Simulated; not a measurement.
# Excited configurations of Os

How tightly is the outer electron of Os held in higher orbitals? Ground state, ion and excited configurations are run in turn.

Program: a radial shooting solver on a logarithmic mesh, Libxc functionals. Level of theory: scalar-relativistic Kohn-Sham, PBE, spin-polarised, spherical densities, finite nucleus; open shells are filled with parallel spins first. These are calculated values, not measurements, unless marked.

## 1. The system

* element: osmium (Z = 76)
* charge: 0
* electrons: 76
* configuration: [Xe] 4f14 5d6 6s2
* nuclear rms radius: 5.4126 fm

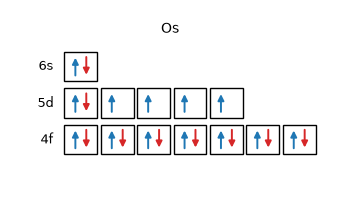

Outer shells as boxes.

## 2. Ground configuration: [Xe] 4f14 5d6 6s2

The run's settings:

```text
Z 76
configuration [Xe] 4f14 5d6 6s2
relativity scalar-relativistic
functional pbe,pbe
spin polarised
nucleus finite rms 5.4126 fm
c 137.035999084
```

## 3. The ion: [Xe] 4f14 5d6 6s1

The run's settings:

```text
Z 76
configuration [Xe] 4f14 5d6 6s1
relativity scalar-relativistic
functional pbe,pbe
spin polarised
nucleus finite rms 5.4126 fm
c 137.035999084
```

## 4. Outer electron in 5f: [Xe] 4f14 5d6 6s1 5f1

The run's settings:

```text
Z 76
configuration [Xe] 4f14 5d6 6s1 5f1
relativity scalar-relativistic
functional pbe,pbe
spin polarised
nucleus finite rms 5.4126 fm
c 137.035999084
```

## 5. Outer electron in 6p: [Xe] 4f14 5d6 6s1 6p1

The run's settings:

```text
Z 76
configuration [Xe] 4f14 5d6 6s1 6p1
relativity scalar-relativistic
functional pbe,pbe
spin polarised
nucleus finite rms 5.4126 fm
c 137.035999084
```

## 6. Outer electron in 6d: [Xe] 4f14 5d6 6s1 6d1

The run's settings:

```text
Z 76
configuration [Xe] 4f14 5d6 6s1 6d1
relativity scalar-relativistic
functional pbe,pbe
spin polarised
nucleus finite rms 5.4126 fm
c 137.035999084
```

## 7. Outer electron in 6f: [Xe] 4f14 5d6 6s1 6f1

The run's settings:

```text
Z 76
configuration [Xe] 4f14 5d6 6s1 6f1
relativity scalar-relativistic
functional pbe,pbe
spin polarised
nucleus finite rms 5.4126 fm
c 137.035999084
```

## 8. Outer electron in 7s: [Xe] 4f14 5d6 6s1 7s1

The run's settings:

```text
Z 76
configuration [Xe] 4f14 5d6 6s1 7s1
relativity scalar-relativistic
functional pbe,pbe
spin polarised
nucleus finite rms 5.4126 fm
c 137.035999084
```

## 9. Outer electron in 7p: [Xe] 4f14 5d6 6s1 7p1

The run's settings:

```text
Z 76
configuration [Xe] 4f14 5d6 6s1 7p1
relativity scalar-relativistic
functional pbe,pbe
spin polarised
nucleus finite rms 5.4126 fm
c 137.035999084
```

## 10. Outer electron in 7d: [Xe] 4f14 5d6 6s1 7d1

The run's settings:

```text
Z 76
configuration [Xe] 4f14 5d6 6s1 7d1
relativity scalar-relativistic
functional pbe,pbe
spin polarised
nucleus finite rms 5.4126 fm
c 137.035999084
```

## 11. Outer electron in 7f: [Xe] 4f14 5d6 6s1 7f1

The run's settings:

```text
Z 76
configuration [Xe] 4f14 5d6 6s1 7f1
relativity scalar-relativistic
functional pbe,pbe
spin polarised
nucleus finite rms 5.4126 fm
c 137.035999084
```

Before running it: what results should come out? Wanted: for each run, outer orbital; excitation; binding; n*; quantum defect; <r>.

The runs gave:

```
outer orbital  excitation (eV)  binding (eV)     n*  quantum defect  <r> (bohr)
           5f            7.433         0.970  3.745           1.255       16.53
           6p            3.407         4.995  1.650           4.350       4.164
           6d            6.706         1.697  2.832           3.168       9.884
           6f            7.722         0.681  4.470           1.530       27.86
           7s            5.640         2.762  2.219           4.781       8.056
           7p            6.462         1.940  2.648           4.352       10.63
           7d            7.322         1.081  3.548           3.452       18.42
           7f            7.903         0.499  5.220           1.780       41.62
```

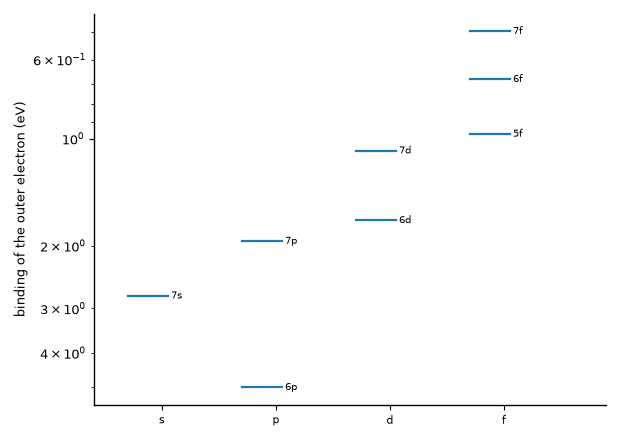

Term scheme by angular momentum, binding on a logarithmic scale.

In words: Binding is E(ion) − E, and n* = 1/√(2·binding) in atomic units. The Δ-SCF energy to the ion that was run is 8.403 eV (NIST's first ionisation energy, to the ion's ground state: 8.438 eV, measured). Mean quantum defects: f 1.52, p 4.35, d 3.31, s 4.78. They fall with l, since high-l orbitals stay out of the core. Self-interaction in the functional shifts them, so they are the method's values and not measured ones. Open shells are spherical and high-spin; term and fine-structure splittings are not resolved. Spin-orbit splitting is averaged out at the scalar-relativistic level.

**Sources of the measured values.**

From NIST: ionisation energy of Os 8.43823 eV.

Run times: 10 timed runs behind this took 0.28 to 0.88 s of wall time each (median 0.34 s), on one thread (processor not recorded).
